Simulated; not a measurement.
# Optical response of a layer of WS2 (model structure), part 2 of 2

A sheet has no bulk dielectric constant, so the results for WS2 (model structure) are given per area. The structure is a model built here, which may or may not match a known phase.

DFT, PBE, plane-wave PAW, default files, scalar-relativistic, independent-particle optical response without local fields.

So far. Step 3 (Ground state and bands): There are states at the Fermi level within the smearing, so the occupations stay smeared and the carriers get a Drude term. The cell is left with forces up to 0.02 eV/Å after its relaxation.

## (4) Spectrum

The spectrum is a sum over vertical transitions between filled and empty bands at the fixed density, so many empty bands are needed.

This step: DFT, PBE, plane-wave PAW, default files, scalar-relativistic, independent-particle optical response without local fields.

input.yaml

```yaml
crystal:
  lattice:
    - [3.2042717358, 0.0, 0.0]
    - [1.6021358679, 2.7749807238, 0.0]
    - [0.0, 0.0, 18.16]
  atoms:
    - { symbol: W, position: [0.3333333333, 0.3333333333, 0.5] }
    - { symbol: S, position: [0.0, 0.0, 0.4129229208] }
    - { symbol: S, position: [0.6666666667, 0.6666666667, 0.5870770792] }
kpoints:
  mp_grid: { grid: [13, 13, 1] }
scf:
  occupations: { method: fermi_dirac, width: 0.1 }
hamiltonian:
  xc: pbe
  pseudopotentials: { kind: paw }
output:
  optics:
    e_range: [0, 10]
    de: 0.05
    sigma: 0.1
    drude_damping: 0.05
    nscf_kmesh: { grid: [24, 24, 1] }
    bands: { spectra_wanted_up_to: 10 }
```

On the command line:

```bash
dft run input.yaml --threads 4 --pin off --max-ram 8192MiB --backend cpu --events-out ev --progress --plain --runs-dir out
```

Numbers of over 12 decimals in the logs are rounded to 6 here.

What it wrote:

```text
[...]
Crystal: 3 atoms, lattice volume = 161.475 Å³
Basis set: ecut = 420 eV, 3217 PW (Γ)
Bands: 17, of which v1, the nominal top of the filled ones, is band 13 counted from 1 (12 counted from 0)
Symmetry: 12 space group operations
[...]
k-points: 21 of 169
[...]
SCF iter   1: F=—  HF=-12190.565872 eV  |F-HF|=—  |Δ(HF+E_count)|=         —  Δρ=2.49e-3  dr2=1.30e-2  ethr=1.77e-3  ⟨swp⟩=8.7  Hψ=2387  notcnv=0
[...]
SCF iter   9: F=-12190.565750 eV  HF=-12190.565750 eV  |F-HF|=3.64e-12  |Δ(HF+E_count)|=  1.82e-11  Δρ=2.41e-8  dr2=5.64e-13  ethr=1.00e-12  ⟨swp⟩=4.2  Hψ=1200  notcnv=0
SCF 1 converged in 9 iterations: F = -12190.565750 eV  dr2 = 5.64e-13
[...]
WARN: output.optics: on 12 of the rows wanted, those up to 10.000 eV, the energy-loss function is not bounded in the bands left out, and is left empty along some axis. In full: what the bands over the 41 summed would add to eps1, eps2 and the energy-loss function is held between a lower and an upper bound (8 Lanczos steps). eps1, eps2 and their loss function (loss_summed_bands) are given on every row as the summed ba [...]
SCF converged after 9 iterations
Free energy (F): -12190.565750 eV
[...]
Internal energy: -12190.521359 eV  (E = F + TS)
E sigma→0 (E₀):  -12190.543554 eV
Entropy (-TS):   -0.044391 eV (-14.797 meV/atom)
Fermi energy:    0.618240 eV
[...]
--- Band table (eV; the first three rows and the last of 21) ---
  k-point 0: bands = [... 9 lower, -2.5579, -0.2127, -0.1259, -0.1259, 0.1342, 0.1342, 4.0548, 4.0548]
  k-point 1: bands = [... 9 lower, -2.2552, -0.9998, -0.6711, -0.2267, 0.5916, 0.6743, 3.7458, 4.0171]
  k-point 2: bands = [... 9 lower, -2.3767, -1.8252, -1.2061, -0.3861, 0.9431, 1.1980, 3.3216, 3.9861]
  k-point 20: bands = [... 9 lower, -3.6927, -3.4411, -3.2096, 1.1350, 1.1743, 1.9410, 3.8913, 4.7100]
```

Wall time 23 s (4 threads of Arm Neoverse V2, shared host); peak memory 1.4 GiB; 90 s of CPU time.

Numbers from this step:

```
strongest absorbance peak                           : 5.113 eV
peak absorbance                                     : 20.20 %
bands summed                                        : 41
spectra valid up to                                 : 14.87 eV
program's estimate of the k-sum error in Im epsilon : 0.06 %
electrons in the f-sum                              : 20.64
```

The absorbance of the free sheet, E ∥ x or y has structure finer than the step of the table below, so its rows give means over 0.5 eV, whole bins alone (the curve runs from 0.3 to 10 eV). Peaks (eV: height): 1.10: 15.0, 5.10: 20.2, 6.30: 18.4, 6.90: 18.9, 9.05: 14.3.

Absorbance of the free sheet, E ∥ x or y against photon energy; means over each step:

| photon energy (eV) | absorbance of the free sheet, E ∥ x or y (%) |
| --- | --- |
| 1.0 | 11.3 |
| 1.5 | 6.05 |
| 2.0 | 3.55 |
| 2.5 | 4.54 |
| 3.0 | 4.63 |
| 3.5 | 6.25 |
| 4.0 | 5.50 |
| 4.5 | 8.85 |
| 5.0 | 16.3 |
| 5.5 | 15.5 |
| 6.0 | 15.2 |
| 6.5 | 17.2 |
| 7.0 | 16.5 |
| 7.5 | 11.4 |
| 8.0 | 7.35 |
| 8.5 | 10.5 |
| 9.0 | 13.1 |
| 9.5 | 10.6 |

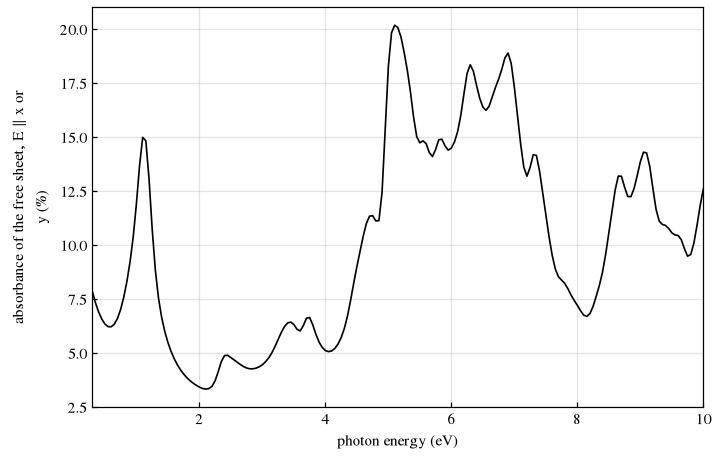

Absorbance of the free sheet, E ∥ x or y, plotted against photon energy.

The Im polarisability per area, E ∥ x or y has structure finer than the step of the table below, so its rows give means over 0.5 eV, whole bins alone (the curve runs from 0.3 to 10 eV). Peaks (eV: height): 1.10: 25.4, 5.10: 7.93.

The Im polarisability per area, E ∥ x or y by photon energy; means over each step:

| photon energy (eV) | Im polarisability per area, E ∥ x or y (Å) |
| --- | --- |
| 1.0 | 20.0 |
| 1.5 | 7.08 |
| 2.0 | 2.92 |
| 2.5 | 3.00 |
| 3.0 | 2.54 |
| 3.5 | 3.00 |
| 4.0 | 2.30 |
| 4.5 | 3.40 |
| 5.0 | 6.25 |
| 5.5 | 5.33 |
| 6.0 | 4.75 |
| 6.5 | 5.07 |
| 7.0 | 4.51 |
| 7.5 | 2.74 |
| 8.0 | 1.57 |
| 8.5 | 2.18 |
| 9.0 | 2.65 |
| 9.5 | 1.97 |

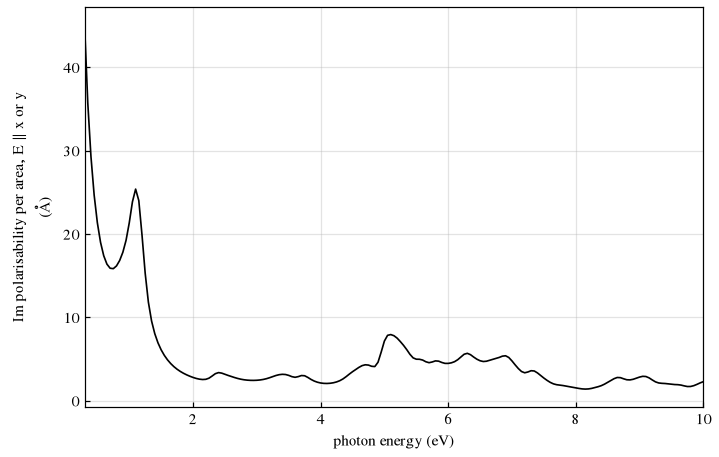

Im polarisability per area, E ∥ x or y, plotted against photon energy.

Table of Re polarisability per area, E ∥ x or y by photon energy:

| photon energy (eV) | Re polarisability per area, E ∥ x or y (Å) |
| --- | --- |
| 1 | -0.339 |
| 2 | -2.39 |
| 3 | 1.14 |
| 4 | 1.87 |
| 5 | 4.51 |
| 6 | 0.365 |
| 7 | -2.53 |
| 8 | -1.32 |
| 9 | -0.624 |
| 10 | -0.495 |

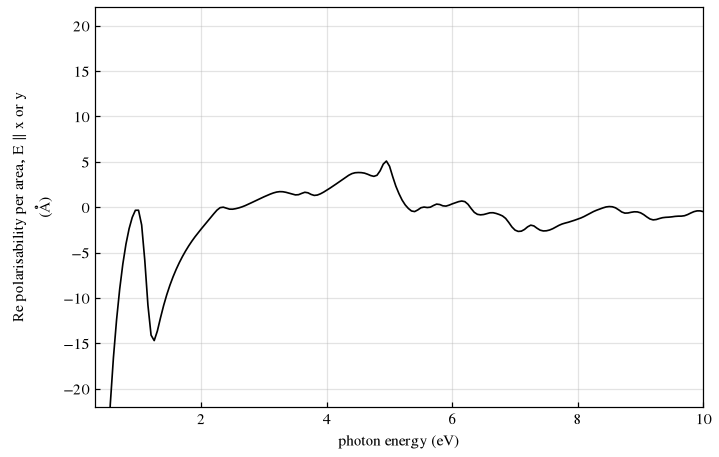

Re polarisability per area, E ∥ x or y against photon energy. Below 1 eV the curve runs off the scale.

## (5) Outcome

| Quantity | Value |
| --- | --- |
| gap on the path | 0 eV |
| strongest absorbance peak | 5.11 eV |
| peak absorbance | 20.2 % |

**Reading.** At this level (PBE, independent particles) the WS2 sheet is metallic or nearly so and absorbs 3.7 % of green light at normal incidence. In the base run the highest peak of the absorbance, the carriers’ rise at the lowest energies apart, is 20.2 % of normally incident light, at 5.11 eV (E ∥ x, up to 10 eV). The carriers' damping of 0.05 eV is typed, not computed; it shapes the response at the lowest energies. The run has no spin polarisation; magnetic order or correlation, untested here, could change the spectrum. Spin-orbit coupling is left out although heavy atoms are present. In the base run the cell is 18.2 Å high, and the in-plane polarisability is (ε − 1) times that height over 4π; a run in another cell uses its own height. The Fermi-Dirac width of 0.1 eV acts as an electron temperature of 1200 K in the carriers' term.

[Logs are printed without paths, hosts, clocks, repeated set-up lines and the standing remarks that a program may print on its own settings, such as how far it seeks lower states.]

[Hosts, paths, dates, database ids (printed as entryN), source tags and the programs' standing remarks are cut or masked in the printed files.]
